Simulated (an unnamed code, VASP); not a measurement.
# TiS2: VASP beside the unnamed code

Wanted: the spread between two codes on one cell, functional and k mesh.

Program: the unnamed code. Level of theory: plane waves, with VASP 6.6.1 beside it; single point at LDA. Results are calculated unless marked as measured.

The database entry behind the starting cell is an old determination (1949), so it need not match the best structure at ambient conditions.

## (1) Set-up

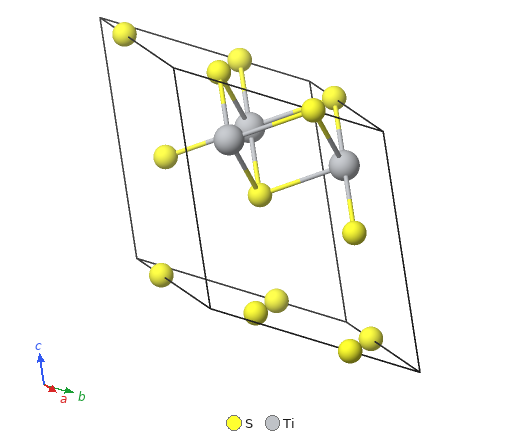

Start, viewed slightly off an axis; sulfur yellow, titanium light grey. Bonds to atoms that aren't drawn are left out. Some periodic images of atoms are drawn too.

As a file:

```xyz
9
Lattice="0.0000 -5.9098 0.0000 5.1180 -2.9549 0.0000 -1.7060 2.9549 5.6950" Properties=species:S:1:pos:R:3 pbc="T T T"
S     0.0000   -1.9699    4.2713
Ti    3.4120   -5.9098    0.0000
Ti    1.7060   -2.9549    0.0000
Ti    0.0000    0.0000    0.0000
S     3.4120   -1.9699    4.2713
S     1.7060   -4.9248    4.2713
S     3.4120   -3.9398    1.4238
S     1.7060   -0.9850    1.4238
S     0.0000   -3.9398    1.4238
```

## (2) VASP: single point, LDA

With cell and atoms fixed, the geometry can't cause a difference; cores, projectors, grids and the points listed under the comparison can.

Lines of VASP's logs that name or quote its potential files are left out.

Input file INCAR:

```
SYSTEM = TiS2
PREC = Accurate
ENCUT = 400
EDIFF = 1E-05
NELM = 100
ISMEAR = 0
SIGMA = 0.05
LREAL = .FALSE.
ALGO = Normal
GGA = CA
NBANDS = 45
LASPH = .TRUE.
LWAVE = .FALSE.
LCHARG = .FALSE.
KPAR = 8
ICORELEVEL = 1
```

Input file POSCAR:

```
TiS2
1.0
    0.0000000000     -5.9097573554      0.0000000000
    5.1180000000     -2.9548786777      0.0000000000
   -1.7060000000      2.9548786777      5.6950000000
S Ti S
1 3 5
Direct
    0.5833333333      0.2500000000      0.7500000000
    0.6666666667      0.6666666667      0.0000000000
    0.3333333333      0.3333333333      0.0000000000
    0.0000000000      0.0000000000      0.0000000000
    0.2500000000      0.9166666667      0.7500000000
    0.9166666667      0.5833333334      0.7500000000
    0.4166666667      0.7500000000      0.2500000000
    0.0833333333      0.4166666666      0.2500000000
    0.7500000000      0.0833333333      0.2500000000
```

Input file KPOINTS:

```
Automatic mesh
0
Gamma
4 4 4
0 0 0
```

The projector-augmented-wave data sets are S, Ti_sv and S (PBE family, release 64).

Command:

```bash
mpirun -np 8 vasp_std
```

Numbers of over 12 decimals in the logs are rounded to 6 here.

The log of the run:

```text
[banner, memory and clock lines left out]
running    8 mpi-ranks, on    1 nodes
 distrk:  each k-point on    1 cores,    8 groups
 distr:  one band on    1 cores,    1 groups

 POSCAR found type information on POSCAR S TiS
 POSCAR found :  3 types and       9 ions
|                                                                             |
|           W    W    AA    RRRRR   N    N  II  N    N   GGGG   !!!           |
|           W    W   A  A   R    R  NN   N  II  NN   N  G    G  !!!           |
|           W    W  A    A  R    R  N N  N  II  N N  N  G       !!!           |
|           W WW W  AAAAAA  RRRRR   N  N N  II  N  N N  G  GGG   !            |
|           WW  WW  A    A  R   R   N   NN  II  N   NN  G    G                |
|           W    W  A    A  R    R  N    N  II  N    N   GGGG   !!!           |
|                                                                             |
|     For optimal performance we recommend to set                             |
|       NCORE = 2 up to number-of-cores-per-socket                            |
|     NCORE specifies how many cores store one orbital (NPAR=cpu/NCORE).      |
|     This setting can greatly improve the performance of VASP for DFT.       |
|     The default, NCORE=1 might be grossly inefficient on modern             |
|     multi-core architectures or massively parallel machines. Do your        |
|     Unfortunately you need to use the default for GW and RPA                |
|     calculations (for HF NCORE is supported but not extensively tested      |
|     yet).                                                                   |
|                                                                             |

|                                                                             |
|               ----> ADVICE to this user running VASP <----                  |
|                                                                             |
|     You enforced a specific xc type in the INCAR file but a different       |
|     [... a line on the potential file left out ...]
|     I HOPE YOU KNOW WHAT YOU ARE DOING!                                     |
|                                                                             |

 LDA part: xc-table for (Slater(with rela. corr.)+CA(PZ))
 , standard interpolation
 POSCAR, INCAR and KPOINTS ok, starting setup
 FFT: planning ... GRIDC
 FFT: planning ... GRID_SOFT
 FFT: planning ... GRID
 WAVECAR not read
 entering main loop
       N       E                     dE             d eps       ncg     rms          rms(c)
DAV:   1     0.751069002720E+03    0.75107E+03   -0.29353E+04  1260   0.137E+03
DAV:   2     0.430730797195E+02   -0.70800E+03   -0.68625E+03  1321   0.425E+02
DAV:   3    -0.681049446335E+02   -0.11118E+03   -0.10808E+03  1905   0.151E+02
DAV:   4    -0.768960424606E+02   -0.87911E+01   -0.87673E+01  1952   0.395E+01
DAV:   5    -0.773439037271E+02   -0.44786E+00   -0.44771E+00  1824   0.746E+00    0.249E+01
DAV:   6    -0.694535937903E+02    0.78903E+01   -0.11011E+02  1673   0.570E+01    0.183E+01
DAV:   7    -0.669462373226E+02    0.25074E+01   -0.52206E+01  1732   0.364E+01    0.864E+00
DAV:   8    -0.660148392631E+02    0.93140E+00   -0.67825E+00  1634   0.140E+01    0.377E+00
DAV:   9    -0.660587296705E+02   -0.43890E-01   -0.45560E-01  1867   0.277E+00    0.252E+00
DAV:  10    -0.660249468354E+02    0.33783E-01   -0.75522E-01  1658   0.470E+00    0.119E+00
DAV:  11    -0.660048089898E+02    0.20138E-01   -0.16193E-01  1669   0.211E+00    0.315E-01
DAV:  12    -0.660043022233E+02    0.50677E-03   -0.84430E-03  1529   0.504E-01    0.182E-01
DAV:  13    -0.660041765771E+02    0.12565E-03   -0.60484E-04  1684   0.133E-01    0.903E-02
DAV:  14    -0.660041851306E+02   -0.85535E-05   -0.30621E-05  1284   0.290E-02
   1 F= -.66004185E+02 E0= -.66002557E+02  d E =-.325608E-02
```

Parts of OUTCAR (step 2):

```text
ion  position               nearest neighbor table
   1  0.583  0.250  0.750-   3 2.43   4 2.43   2 2.43
   2  0.667  0.667  0.000-   9 2.43   6 2.43   7 2.43   8 2.43   5 2.43   1 2.43
   3  0.333  0.333  0.000-   5 2.43   8 2.43   1 2.43   6 2.43   9 2.43   7 2.43
   4  0.000  0.000  0.000-   6 2.43   8 2.43   5 2.43   9 2.43   1 2.43   7 2.43
   5  0.250  0.917  0.750-   3 2.43   4 2.43   2 2.43
   6  0.917  0.583  0.750-   4 2.43   2 2.43   3 2.43
   7  0.417  0.750  0.250-   2 2.43   4 2.43   3 2.43
   8  0.083  0.417  0.250-   4 2.43   3 2.43   2 2.43
   9  0.750  0.083  0.250-   2 2.43   4 2.43   3 2.43

  LATTYP: Found a trigonal (rhomboedric) cell.
 ALAT       =     6.6388831139
 COS(alpha) =     0.6037956319

 Subroutine GETGRP returns: Found  3 space group operations
 (whereof  1 operations were pure point group operations)

The static configuration has the point symmetry C_1 .
 The point group associated with its full space group is C_3 .

 Found     14 irreducible k-points:

   k-points           NKPTS =     14   k-points in BZ     NKDIM =     14   number of bands    NBANDS=     45

   dimension x,y,z NGX =    40 NGY =   40 NGZ =   48
   dimension x,y,z NGXF=    80 NGYF=   80 NGZF=   96

   ENCUT  =  400.0 eV  29.40 Ry    5.42 a.u.   9.64  9.64 10.83*2*pi/ulx,y,z

   NELECT =      72.0000    total number of electrons

 k-points in reciprocal lattice and weights: Automatic mesh
   0.00000000  0.00000000  0.00000000       0.016
   0.25000000 -0.00000000 -0.00000000       0.094
   0.50000000 -0.00000000 -0.00000000       0.047
   0.25000000  0.25000000 -0.00000000       0.094
   0.50000000  0.25000000 -0.00000000       0.094
  -0.25000000  0.25000000 -0.25000000       0.094
  -0.25000000  0.25000000  0.00000000       0.094
   0.50000000  0.50000000 -0.00000000       0.047
   0.00000000  0.00000000  0.25000000       0.031
[...]
0.50000000  0.25000000  0.25000000       0.094
   0.00000000  0.00000000  0.50000000       0.016

 the core state eigenenergies are
   1-  1s  -2393.6327  2s   -199.8062  2p   -144.5689
   2-  1s  -4858.7167  2s   -527.2663  2p   -434.5616
   3-  1s  -4858.7167  2s   -527.2663  2p   -434.5616
   4-  1s  -4858.7167  2s   -527.2663  2p   -434.5616
   5-  1s  -2393.6326  2s   -199.8061  2p   -144.5688
   6-  1s  -2393.6328  2s   -199.8062  2p   -144.5689
   7-  1s  -2393.6326  2s   -199.8061  2p   -144.5688
   8-  1s  -2393.6326  2s   -199.8061  2p   -144.5688
   9-  1s  -2393.6326  2s   -199.8061  2p   -144.5688

 E-fermi :   5.2290

 k-point     1 :       0.0000    0.0000    0.0000
  band No.  band energies     occupation
    ...
     30       2.9197      2.00000
     31       2.9197      2.00000
     32       2.9197      2.00000
     33       2.9197      2.00000
     34       5.2090      1.42789
     35       5.3073      0.02673
     36       5.3073      0.02673
     37       5.6334      0.00000
     38       5.6334      0.00000
     39       6.0288      0.00000
    ...

 k-point     2 :       0.2500   -0.0000   -0.0000
  band No.  band energies     occupation
    ...
     32       3.3758      2.00000
     33       3.5307      2.00000
     34       3.8207      2.00000
     35       4.3433      2.00000
     36       4.9826      2.00000
     37       5.7624      0.00000
     38       5.8612      0.00000
     39       6.1353      0.00000
     40       6.2498      0.00000
     41       6.5079      0.00000
    ...

 k-point     3 :       0.5000   -0.0000   -0.0000
  band No.  band energies     occupation
    ...
     33       3.9766      2.00000
     34       3.9805      2.00000
     35       4.2194      2.00000
     36       4.2194      2.00000
     37       5.0772      1.99998
     38       5.8748      0.00000
     39       5.8748      0.00000
     40       6.5736      0.00000
     41       6.5736      0.00000
     42       6.6546      0.00000
    ...

  Total       -7.4217880     -7.4217880     -5.6156165      0.0000001      0.0000000     -0.0000000
  in kB      -69.0327965    -69.0327965    -52.2329268      0.0000007      0.0000000     -0.0000000
  external PRESSURE =     -63.4328399 kB  Pullay stress =       0.0000000 kB

  energy-cutoff  :      400.00
  volume of cell :      172.25
      direct lattice vectors                 reciprocal lattice vectors
     0.000000000 -5.909757355  0.000000000    -0.097694412 -0.169211685  0.058530875
     5.118000000 -2.954878678  0.000000000     0.195388824  0.000000000  0.058530875
    -1.706000000  2.954878678  5.695000000     0.000000000  0.000000000  0.175592625

 POSITION                                       TOTAL-FORCE (eV/Angst)
 -----------------------------------------------------------------------------------
      0.00000     -1.96992      4.27125         0.000000      0.000000      0.368900
      3.41200     -5.90976      0.00000         0.000071     -0.000017      0.000002
      1.70600     -2.95488      0.00000        -0.000021      0.000071      0.000002
      0.00000      0.00000      0.00000        -0.000051     -0.000053      0.000002
      3.41200     -1.96992      4.27125         0.000000     -0.000000      0.368783
      1.70600     -4.92480      4.27125         0.000000     -0.000000      0.368854
      3.41200     -3.93984      1.42375        -0.000023      0.000017     -0.368848
      1.70600     -0.98496      1.42375         0.000026      0.000011     -0.368848
     -0.00000     -3.93984      1.42375        -0.000004     -0.000028     -0.368848
 -----------------------------------------------------------------------------------
    total drift:                               -0.000000      0.000002      0.000017

  FREE ENERGIE OF THE ION-ELECTRON SYSTEM (eV)
  ---------------------------------------------------
  free  energy   TOTEN  =       -66.0041851306 eV

  energy  without entropy=      -66.0009290531  energy(sigma->0) =      -66.00255709

[... 3 further parts left out ...]
```

The run ends at a pressure of -6.34 GPa, with forces up to 0.37 eV/Å.

## (3) the unnamed code: single point, LDA

The unnamed code runs on its default PAW (the set named soft_2) files.

The same cell, functional (in two slightly different forms), mesh and smearing now go to the unnamed code, which takes its cutoff from its data sets.

Input file input.yaml:

```yaml
crystal:
  lattice:
    - [0.0, -5.9097573554, 0.0]
    - [5.118, -2.9548786777, 0.0]
    - [-1.706, 2.9548786777, 5.695]
  atoms:
    - { symbol: S, position: [0.5833333333, 0.25, 0.75] }
    - { symbol: Ti, position: [0.6666666667, 0.6666666667, 0.0] }
    - { symbol: Ti, position: [0.3333333333, 0.3333333333, 0.0] }
    - { symbol: Ti, position: [0.0, 0.0, 0.0] }
    - { symbol: S, position: [0.25, 0.9166666667, 0.75] }
    - { symbol: S, position: [0.9166666667, 0.5833333334, 0.75] }
    - { symbol: S, position: [0.4166666667, 0.75, 0.25] }
    - { symbol: S, position: [0.0833333333, 0.4166666666, 0.25] }
    - { symbol: S, position: [0.75, 0.0833333333, 0.25] }
hamiltonian:
  xc: lda
  pseudopotentials: { kind: paw }
kpoints:
  mp_grid: { grid: [4, 4, 4] }
scf:
  occupations: { method: gaussian, width: 0.05 }
  n_extra_bands: 6
output:
  forces: true
  stress: true
  eigenvalues: true
```

Command:

```bash
dft run input.yaml --threads 4 --pin off --max-ram 9216MiB --backend cpu --events-out ev --progress --plain --runs-dir out
```

The log of the run:

```text
scf.n_extra_bands = 6 over 36 filled bands (N_el = 72.0): the run solves 42 bands
Engine: dft, aarch64-unknown-linux-gnu
Pseudopotentials: kind: paw
Pseudopotential: S, paw, valence charge 6, recommended cutoff 420 eV (normal), S.paw
Pseudopotential: Ti, paw, valence charge 12, recommended cutoff 420 eV (normal), Ti.paw
Functional definition: SPW92
  exchange = slater_x
  correlation = pw_c
Crystal: 9 atoms, lattice volume = 172.252 Å³
Basis set: ecut = 420 eV, 3355 PW (Γ)
Bands: 42, of which v1, the nominal top of the filled ones, is band 36 counted from 1 (35 counted from 0)
Symmetry: 18 space group operations
Space group: P-3m1 (ITA 164), of the structure as read, at distance tolerance 5.6e-5 Å
k-points: 14 of 64
Non-local potential: S, projectors of the file, l = 0: 2, l = 1: 2, l = 2: 2
Non-local potential: Ti, projectors of the file, l = 0: 3, l = 1: 2, l = 2: 3, l = 3: 1
PAW form: soft (Blöchl's): semilocal exchange-correlation on the pseudo side does not see the compensation charge
PAW frozen core: S, regenerated for the run's functional, and the local potential with it (the file was generated under x = pbe(κ = 0.804, μ = 0.219515), c = pbe(β = 0.066725))
PAW frozen core: Ti, regenerated for the run's functional, and the local potential with it (the file was generated under x = pbe(κ = 0.804, μ = 0.219515), c = pbe(β = 0.066725))
PAW one-centre angular grid: S, 110 points (default); XC on 64 Gauss nodes
PAW one-centre angular grid: Ti, 590 points (default); XC on 64 Gauss nodes
Initial density: superposition of atomic densities (neutral atoms: chi_scale 0, normalization atom), corrected by the library's trained network
Initial wavefunctions: pseudopotential atomic-orbital guess
Functional: x = slater, c = lda
SCF iter   1: F=—  HF=-12580.231071 eV  |F-HF|=—  |Δ(HF+E_count)|=         —  Δρ=6.96e-3  dr2=1.22e-1  ethr=1.77e-3  ⟨swp⟩=4.7  Hψ=2206  notcnv=0
preconditioner: auto → Kerker (q_TF=auto, 2.359 Å⁻¹)  [metal: Δε(μ)=0.077 eV  Ē_g=6.137 eV  σ=0.050 eV  W_gap=0.49  n_scr=34 (ndim 8)  ℏωp=19.6 eV  f_vac=0.009  D(μ)=3.72/eV (n_scr^D=20)]
SCF iter   2: F=—  HF=-12580.219093 eV  |F-HF|=—  |Δ(HF+E_count)|=   1.20e-2  Δρ=3.98e-3  dr2=3.73e-2  ethr=1.70e-4  ⟨swp⟩=1.1  Hψ=702  notcnv=0
SCF iter   3: F=—  HF=-12580.213991 eV  |F-HF|=—  |Δ(HF+E_count)|=   5.10e-3  Δρ=4.36e-4  dr2=4.17e-4  ethr=5.18e-5  ⟨swp⟩=2.0  Hψ=800  notcnv=0  defer=2
SCF iter   4: F=—  HF=-12580.214005 eV  |F-HF|=—  |Δ(HF+E_count)|=   1.43e-5  Δρ=1.36e-4  dr2=1.07e-4  ethr=5.79e-7  ⟨swp⟩=2.1  Hψ=879  notcnv=0  defer=2
SCF iter   5: F=—  HF=-12580.213998 eV  |F-HF|=—  |Δ(HF+E_count)|=   7.50e-6  Δρ=5.05e-5  dr2=1.30e-5  ethr=1.48e-7  ⟨swp⟩=2.0  Hψ=781  notcnv=0  defer=2
SCF iter   6: F=—  HF=-12580.214016 eV  |F-HF|=—  |Δ(HF+E_count)|=   1.89e-5  Δρ=1.45e-5  dr2=1.11e-6  ethr=1.81e-8  ⟨swp⟩=2.0  Hψ=793  notcnv=0  defer=2
SCF iter   7: F=-12580.214016 eV  HF=-12580.214016 eV  |F-HF|=6.03e-9  |Δ(HF+E_count)|=   1.22e-7  Δρ=3.70e-6  dr2=3.79e-8  ethr=1.39e-10  ⟨swp⟩=7.4  Hψ=2547  notcnv=0
SCF 1 converged in 7 iterations: F = -12580.214016 eV  dr2 = 3.79e-8
  greatest PAW one-centre occupation: 0.999 electrons in one spin orbital (limit 2), on the Ti atom at site 3 (counted from 0), in its partial waves of l = 0
SCF converged after 7 iterations
Free energy (F): -12580.214016 eV
Harris-Foulkes:  -12580.214016 eV  (|F-HF|=6.03e-9)
Internal energy: -12580.210873 eV  (E = F + TS)
E sigma→0 (E₀):  -12580.212445 eV
Entropy (-TS):   -0.003143 eV (-0.349 meV/atom)
Fermi energy:    7.582777 eV
--- Per-component energies (eV) ---
  E_band       = -652.336056
  E_kinetic    = 1453.747966
  E_local      = -4723.033387  (includes V_loc(G=0)·N_el)
  E_nonlocal   = 205.983619
  E_hartree    = 1922.143826
  E_xc         = -868.235115
  E_vxc        = -892.184816  (∫ρ·V_xc dr)
  E_paw        = -6405.410764  (= ΣΔE_a)
  E_vpaw       = -541.135736  (= ΣTr[D̂ρ^β])
  E_aug_tail   = 0.000345  (compensation charges beyond the density's cutoff)
  E_ewald      = -4167.304400
  E_core_change = 1.897036  (= ΣΔE_core)
  E_smearing   = -0.003143  (= −TS)
  E_closure    = 0.000000  (closes the sum)
  Σ components = -12580.214016   (vs F -12580.214016, Δ=0.00e0)
--- Forces (eV/Å), atoms counted from 1 ---
  atom   1  S      0.00000000     0.00000000     0.42034548
  atom   2  Ti    -0.00000000     0.00000000    -0.00000000
  atom   3  Ti    -0.00000000     0.00000000     0.00000000
  atom   4  Ti     0.00000000     0.00000000     0.00000000
  atom   5  S      0.00000000     0.00000000     0.42034548
  atom   6  S      0.00000000     0.00000000     0.42034548
  atom   7  S     -0.00000000    -0.00000000    -0.42034548
  atom   8  S     -0.00000000    -0.00000000    -0.42034548
  atom   9  S     -0.00000000    -0.00000000    -0.42034548
  max |Σ_I F_I| component: 5.55e-17 eV/Å
--- Stress (GPa, compression-positive) ---
       -6.876552       0.000000      -0.000000
       -0.000000      -6.876552      -0.000000
       -0.000000      -0.000000      -5.114240
  P = ⅓ Tr σ = -6.2891 GPa (-62.891 kbar)
--- Band table (eV; the first three rows and the last of 14) ---
  k-point 0: bands = [... 32 lower, 5.2809, 7.5639, 7.6587, 7.6587, 7.9891, 7.9891, 8.3858, 8.6552, ... 2 higher]
  k-point 1: bands = [... 32 lower, 5.3576, 6.3614, 7.5661, 7.5661, 7.9804, 7.9804, 8.6419, 8.6585, ... 2 higher]
  k-point 2: bands = [... 32 lower, 5.0858, 5.0858, 7.4789, 7.4789, 7.9700, 7.9700, 8.6457, 8.6457, ... 2 higher]
  k-point 13: bands = [... 32 lower, 5.9236, 6.3260, 6.4008, 6.7799, 7.7850, 7.9452, 8.0202, 8.9517, ... 2 higher]
```

Wall time 1.8 s (4 threads of Arm Neoverse V2, shared host); peak memory 0.52 GiB; 5.1 s of CPU time.

The run ends at a pressure of -6.29 GPa, with forces up to 0.42 eV/Å.

## (4) Side by side

Known differences besides the PAW data sets themselves: the two LDA forms differ slightly; the cutoff is 420 eV in the unnamed code and 400 eV in VASP; the unnamed code makes its cores anew for this functional, VASP keeps those of its PBE data sets. Total energies have different zeros and are not compared.

The two programs side by side:

```csv
quantity,unnamed code,VASP,difference
pressure (GPa),-6.29,-6.34,+0.05
```

Forces (eV/Å; atoms numbered as in POSCAR):

```csv
atom,"unnamed code x, y, z","VASP x, y, z"
S1,"0.000, 0.000, 0.420","0.000, 0.000, 0.369"
Ti2,"0.000, 0.000, 0.000","0.000, 0.000, 0.000"
Ti3,"0.000, 0.000, 0.000","0.000, 0.000, 0.000"
Ti4,"0.000, 0.000, 0.000","0.000, 0.000, 0.000"
S5,"0.000, 0.000, 0.420","0.000, 0.000, 0.369"
S6,"0.000, 0.000, 0.420","0.000, 0.000, 0.369"
S7,"0.000, 0.000, -0.420","0.000, 0.000, -0.369"
S8,"0.000, 0.000, -0.420","0.000, 0.000, -0.369"
S9,"0.000, 0.000, -0.420","0.000, 0.000, -0.369"
```

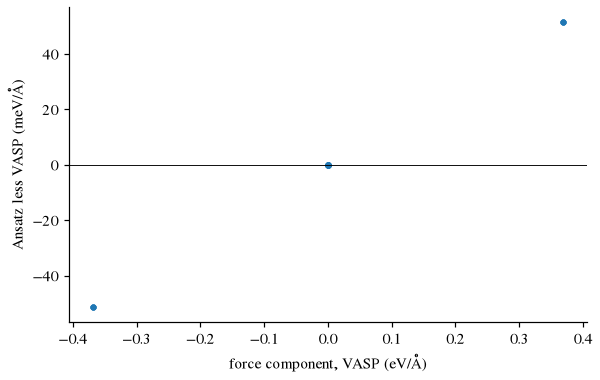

Difference of the force components against their size.

The forces differ by 24 meV/Å r.m.s., which is 14.0 % of the r.m.s. force of 0.17 eV/Å (both taken over all components). The unnamed code's pressure holds a Pulay correction of 0.02 GPa; VASP's holds none.

## (5) What moves the difference

The difference is large enough to ask for its cause, so further runs change the set-up of one program at a time, as the table lists.

```csv
run,r.m.s. force difference (meV/Å)
as above,24
"cores kept as stored, as VASP does, whose cores stay as stored",16
The unnamed code's all-electron LAPW method,23
The unnamed code's larger PAW set (cutoff 910 eV),23
norm-conserving potentials (cutoff 1143 eV),25
```

Wall times of the further runs, in the table's order: the unnamed code 1.3 s, the unnamed code 13 s, the unnamed code 6.9 s and the unnamed code 7 s, on 4 threads of Arm Neoverse V2, shared host.

## (6) What came out

```json
{
  "r.m.s. force difference (single point, LDA)": "24 meV/Å"
}
```

What this shows: The r.m.s. force difference is 24 meV/Å (single point, LDA), beyond the 12 meV/Å picked in this series as the mark of a large difference. For single point, LDA: cores kept as stored, as VASP does, whose cores stay as stored cuts the r.m.s. force difference from 24 to 16 meV/Å; whether that points to the cause isn't shown, since only the unnamed code's side was varied. The all-electron run, which needs no data set, lies 23 meV/Å from VASP, against 24 for the unnamed code's PAW result. Differences of this kind measure data sets and numerical settings, not the functional's error against experiment.

[Lines on the potential files, build, host, timing and source positions are cut from VASP's logs without a mark.]

[Logs are printed without paths, hosts, clocks, repeated set-up lines and the standing remarks that a program may print on its own settings, such as how far it seeks lower states.]

[Hosts, paths, dates, database ids (printed as entryN), source tags and the programs' standing remarks are cut or masked in the printed files.]
